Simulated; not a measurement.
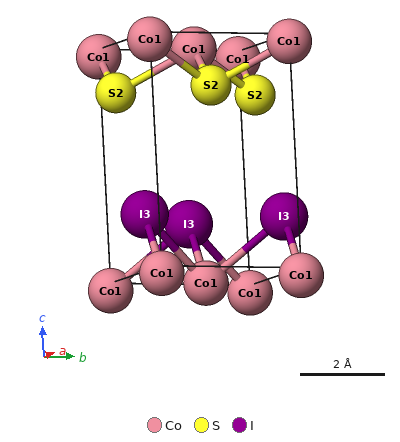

Fig. 1: The input geometry (ball-and-stick view of the cell 2 times as large as that of the calculation, set on its symmetry axes, seen at an oblique angle; atoms are numbered from 1 in the order of the input). An atom can appear more than once, as a periodic image. Near neighbours in the periodic cell (some may lie outside the picture): Co has 3 I at 2.51 to 2.53 Å and 3 S at 2.22 Å; S has 3 Co at 2.22 Å; I has 3 Co at 2.51 to 2.53 Å.

# CoSI: single-point calculation

- system: CoSI (Cm, 3 atoms in the cell)
- method: DFT r2SCAN, scalar-relativistic, plane waves, PAW, no spin polarisation

The structure derives from a Materials Project entry. Figures and captions count atoms from 1; the log counts them from 0 in places.

### The input
```yaml
crystal:
  lattice:
    - [2.9690613697, -1.7130234026, 0.0]
    - [2.9690613697, 1.7130234026, 0.0]
    - [-1.3960503412, 0.0, 5.7383079528]
  atoms:
    - { symbol: Co, position: [0.004062, 0.004062, 0.032008] }
    - { symbol: S, position: [0.711995, 0.711995, 0.207964] }
    - { symbol: I, position: [0.276018, 0.276018, 0.760029] }
basis:
  ecutwfc: 500
  fft_grid_basis: typed
kpoints:
  mp_grid: { grid: [10, 10, 6] }
hamiltonian:
  xc: r2scan
  pseudopotentials: { kind: paw }
scf:
  occupations: { method: gaussian, width: 0.05 }
output:
  forces: true
  stress: true
  eigenvalues: true
  bader: true
  write_density: true
  volumetric_format: npy
  elf: true
```

Launch command:
```bash
dft run input.yaml --threads 1 --pin off --max-ram 2560MiB --backend cpu --events-out ev --progress --plain --runs-dir out
```

### Log
```
Engine: dft, aarch64-unknown-linux-gnu
Pseudopotentials: kind: paw
Pseudopotential: Co, paw, valence charge 17, recommended cutoff 500 eV (meta_gga), Co.paw
Pseudopotential: S, paw, valence charge 6, recommended cutoff 500 eV (meta_gga), S.paw
Pseudopotential: I, paw, valence charge 17, recommended cutoff 500 eV (meta_gga), I.paw
Functional definition: r2SCAN
  parameter k0 = 0.174
  parameter k1 = 0.065
  parameter a1 = 4.9479
  exchange = r2scan_x(k0 = k0, k1 = k1, a1 = a1)
  correlation = r2scan_c
Crystal: 3 atoms, lattice volume = 58.371 Å³
Basis set: ecut = 500 eV, 1493 PW (Γ), exchange–correlation on 100×100×180 points (64 copies of the dense FFT grid, shifted against one another)
Bands: 24, of which v1, the nominal top of the filled ones, is band 20 counted from 1 (19 counted from 0)
Symmetry: 2 space group operations
Space group: Cm (ITA 8), of the structure as read, at distance tolerance 3.9e-5 Å
k-points: 172 of 600 (time reversal used)
Non-local potential: Co, projectors of the file, l = 0: 3, l = 1: 2, l = 2: 3, l = 3: 1
Non-local potential: S, projectors of the file, l = 0: 2, l = 1: 2, l = 2: 2
Non-local potential: I, projectors of the file, l = 0: 2, l = 1: 2, l = 2: 2, l = 3: 2
PAW form: soft (Blöchl's): semilocal exchange-correlation on the pseudo side does not see the compensation charge
PAW frozen core: Co, regenerated for the run's functional (the file was generated under x = pbe(κ = 0.804, μ = 0.2195149727645171), c = pbe(β = 0.06672455060314922))
PAW frozen core: S, regenerated for the run's functional (the file was generated under x = pbe(κ = 0.804, μ = 0.2195149727645171), c = pbe(β = 0.06672455060314922))
PAW frozen core: I, regenerated for the run's functional (the file was generated under x = pbe(κ = 0.804, μ = 0.2195149727645171), c = pbe(β = 0.06672455060314922))
PAW one-centre angular grid: Co, 590 points (default); XC on 160 Gauss nodes
PAW one-centre angular grid: S, 302 points (default); XC on 160 Gauss nodes
PAW one-centre angular grid: I, 590 points (default); XC on 160 Gauss nodes
Initial density: superposition of atomic densities (neutral atoms: chi_scale 0, normalization atom), corrected by the library's trained network
Initial wavefunctions: pseudopotential atomic-orbital guess
Functional: x = r2scan, c = r2scan; τ floored in thin density (d = 2e-4 eV/Å³)
SCF iter   1: F=—  HF=-13565.449092 eV  |F-HF|=—  |Δ(HF+E_count)|=         —  Δρ=9.70e-3  dr2=1.60e-2  dr2_τ=7.10e-2  ethr=1.77e-3  ⟨swp⟩=6.3  Hψ=19962  notcnv=0
preconditioner: auto → LDOS  [metal: Δε(μ)=0.007 eV  Ē_g=9.001 eV  σ=0.050 eV  W_gap=0.08  n_scr=20 (ndim 8)  ℏωp=22.8 eV  f_vac=0.046  D(μ)=0.91/eV (n_scr^D=2)  β→1.0]
SCF iter   2: F=—  HF=-13565.583605 eV  |F-HF|=—  |Δ(HF+E_count)|=   1.35e-1  Δρ=4.90e-3  dr2=1.32e-2  dr2_τ=1.38e-4  ethr=4.01e-5  ⟨swp⟩=2.9  Hψ=9847  notcnv=0
SCF iter   3: F=—  HF=-13565.585037 eV  |F-HF|=—  |Δ(HF+E_count)|=   1.43e-3  Δρ=7.05e-3  dr2=2.67e-2  dr2_τ=3.22e-4  ethr=3.31e-5  ⟨swp⟩=2.4  Hψ=7809  notcnv=0
SCF iter   4: F=—  HF=-13565.582071 eV  |F-HF|=—  |Δ(HF+E_count)|=   2.97e-3  Δρ=5.60e-4  dr2=2.32e-4  dr2_τ=3.88e-5  ethr=3.31e-5  ⟨swp⟩=2.0  Hψ=5676  notcnv=0
SCF iter   5: F=—  HF=-13565.582054 eV  |F-HF|=—  |Δ(HF+E_count)|=   1.72e-5  Δρ=4.40e-4  dr2=7.38e-5  dr2_τ=9.36e-7  ethr=5.81e-7  ⟨swp⟩=3.0  Hψ=7004  notcnv=0
SCF iter   6: F=—  HF=-13565.582052 eV  |F-HF|=—  |Δ(HF+E_count)|=   1.50e-6  Δρ=9.11e-5  dr2=3.52e-6  dr2_τ=1.28e-7  ethr=1.84e-7  ⟨swp⟩=2.1  Hψ=5718  notcnv=0
SCF iter   7: F=—  HF=-13565.582052 eV  |F-HF|=—  |Δ(HF+E_count)|=   2.25e-7  Δρ=2.93e-5  dr2=2.76e-7  dr2_τ=1.32e-8  ethr=8.80e-9  ⟨swp⟩=2.2  Hψ=5970  notcnv=0
SCF iter   8: F=-13565.582052 eV  HF=-13565.582052 eV  |F-HF|=1.28e-8  |Δ(HF+E_count)|=   4.42e-8  Δρ=5.81e-6  dr2=1.88e-8  dr2_τ=7.11e-10  ethr=2.50e-10  ⟨swp⟩=6.4  Hψ=17738  notcnv=0
SCF 1 converged in 8 iterations: F = -13565.582052 eV  dr2 = 1.88e-8
  greatest PAW one-centre occupation: 1.003 electrons in one spin orbital (limit 2), on the Co atom at site 0 (counted from 0), in its partial waves of l = 1
SCF converged after 8 iterations
Free energy (F): -13565.582052 eV
Harris-Foulkes:  -13565.582052 eV  (|F-HF|=1.28e-8)
Internal energy: -13565.581007 eV  (E = F + TS)
E sigma→0 (E₀):  -13565.581529 eV
Entropy (-TS):   -0.001045 eV (-0.348 meV/atom)
Fermi energy:    11.279209 eV
--- Per-component energies (eV) ---
  E_band       = -702.229407
  E_kinetic    = 756.191885
  E_local      = -6577.597655  (includes V_loc(G=0)·N_el)
  E_nonlocal   = 397.096426
  E_hartree    = 3051.454239
  E_xc         = -372.145923
  E_vxc        = -466.409312  (∫ρ·V_xc dr)
  E_paw        = -6973.118466  (= ΣΔE_a)
  E_vpaw       = -941.448704  (= ΣTr[D̂ρ^β])
  E_aug_tail   = 0.000001  (compensation charges beyond the density's cutoff)
  E_vtau       = 27.040238  (kinetic-family band-sum trace: ∫τ·v_τ [+ j·A + Jᵃ·Aᵃ] dr)
  E_ewald      = -3847.129594
  E_core_change = -0.331920  (= ΣΔE_core)
  E_smearing   = -0.001045  (= −TS)
  E_closure    = -0.000000  (closes the sum)
  Σ components = -13565.582052   (vs F -13565.582052, Δ=0.00e0)
--- Forces (eV/Å), atoms counted from 1 ---
  atom   1  Co     0.04147875     0.00000000    -0.43849581
  atom   2  S      0.03785241    -0.00000000     1.25097254
  atom   3  I     -0.07932521     0.00000000    -0.81256650
  max |Σ_I F_I| component: 8.98e-5 eV/Å
--- Stress (GPa, compression-positive) ---
       10.318193      -0.000000      -0.027406
       -0.000000      11.470366       0.000000
       -0.027405       0.000000       8.601646
  P = ⅓ Tr σ = 10.1301 GPa (101.301 kbar)
--- Band table (eV; the first three rows and the last of 172) ---
  k-point 0: bands = ["-87.4771", "-49.3934", "-49.3889", "-49.2727", "-35.9765", "-35.9759", "-35.9741", "-35.9649", "-35.9628", "-5.3370", "-2.6003", "4.2181", "6.8217", "6.8516", "9.0554", "9.0654", "9.0719", "10.7392", "10.8734", "11.3949", "13.1201", "13.2586", "16.7357", "18.5703"]
  k-point 1: bands = ["-87.4771", "-49.3934", "-49.3889", "-49.2727", "-35.9765", "-35.9759", "-35.9741", "-35.9649", "-35.9628", "-5.2953", "-2.7144", "4.5247", "6.8332", "6.8500", "8.8504", "9.0667", "9.0735", "10.7443", "10.7990", "11.1249", "13.1907", "13.2422", "16.7748", "18.9046"]
  k-point 2: bands = ["-87.4771", "-49.3934", "-49.3889", "-49.2727", "-35.9765", "-35.9758", "-35.9741", "-35.9649", "-35.9628", "-5.2033", "-2.9416", "5.2890", "6.8467", "6.8567", "8.2026", "9.0699", "9.0766", "10.6603", "10.6997", "10.7792", "13.2102", "13.3205", "16.8774", "18.9931"]
  k-point 171: bands = ["-87.4768", "-49.4008", "-49.3908", "-49.2720", "-35.9798", "-35.9753", "-35.9717", "-35.9586", "-35.9520", "-3.0298", "-2.2997", "3.6660", "5.2051", "6.9988", "7.2242", "7.9340", "8.1270", "9.5192", "9.5501", "9.8240", "12.1224", "12.4899", "15.8461", "17.6442"]
--- Bader charges: 3 sites ---
  site symbol  charge [e]  shift [e]
     0     Co      0.6460     0.0080
     1      S     -0.5506     0.0032
     2      I     -0.0954     0.0048
  estimated error of the sums over rays = 4.9e-4 e
```

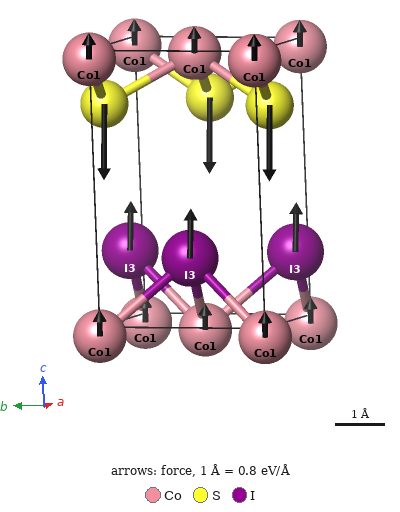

Fig. 2: Forces on the atoms as black arrows (ball-and-stick view of the cell 2 times as large as that of the calculation, set on its symmetry axes, seen at an oblique angle; atoms are numbered from 1 in the order of the input). The largest act on S2 (1.25 eV/Å); I3 (0.82 eV/Å); Co1 (0.44 eV/Å). The geometry is not a stationary point of this energy.

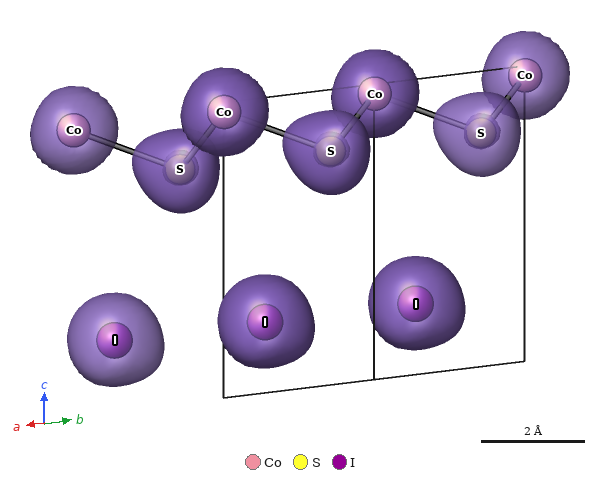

Fig. 3: Isosurface of the valence charge density (pseudo) at 0.8 e/Å³ (purple), seen along [110]. Sticks mark near contacts. The outline is the cell set on symmetry axes. At this value the density breaks into separate islands; it holds about 70 % of the electrons treated as valence (semicore included). It is pinched off along the Co–S (2.22 Å) and Co–I (2.51 Å) contacts. On the grid the lowest density along these lines, outside the cores, is 0.65 e/Å³ (Co–S, 2.22 Å) and 0.46 e/Å³ (Co–I, 2.51 Å). The fields are those of the smooth PAW valence density.

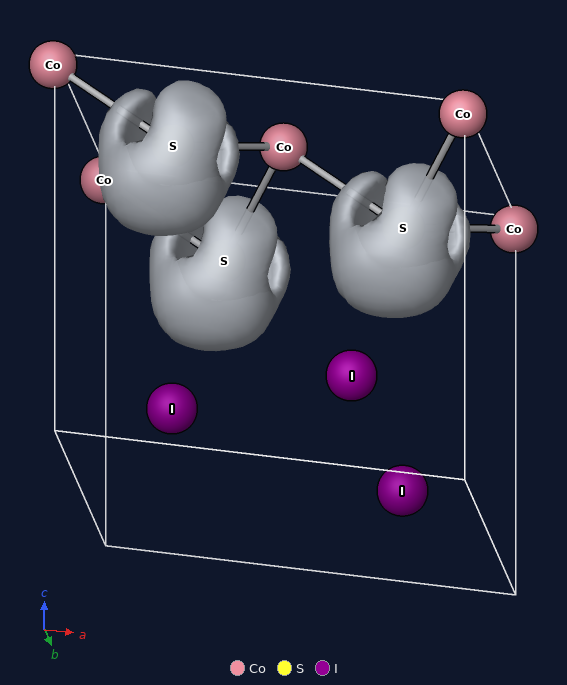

Fig. 4: Isosurface of the ELF at 0.8 (grey), seen at an oblique angle. Only the valence region is drawn (cores and ρ < 0.01 e/Å³ removed). Sticks mark near contacts. The outline is the cell set on symmetry axes. Values along the shortest contacts: Co–S (2.22 Å): the ELF is about 0.60 at the midpoint. Co–I (2.51 Å): the ELF is about 0.65 at the midpoint (a polar contact without a shared pair, in a metal).

### Summary

```csv
quantity,value
outcome,converged
space group (tolerance 0.01 Å),Cm (8)
electrons treated,40
free energy,−13565.5821 eV
Fermi energy,11.279 eV
gap on the k-point mesh,none (metallic)
pressure,10.13 GPa
largest force (length of the vector),1.252 eV/Å
hardware,"1 thread of Arm Neoverse N1, 98 GiB of memory available, shared host"
wall time,2.7 min
peak memory,0.57 GiB
```

### Remarks

The run has no spin polarisation, so a magnetic state may lie lower. The cell is under a pressure of 10.1 GPa at this level, so it is not at its equilibrium volume.
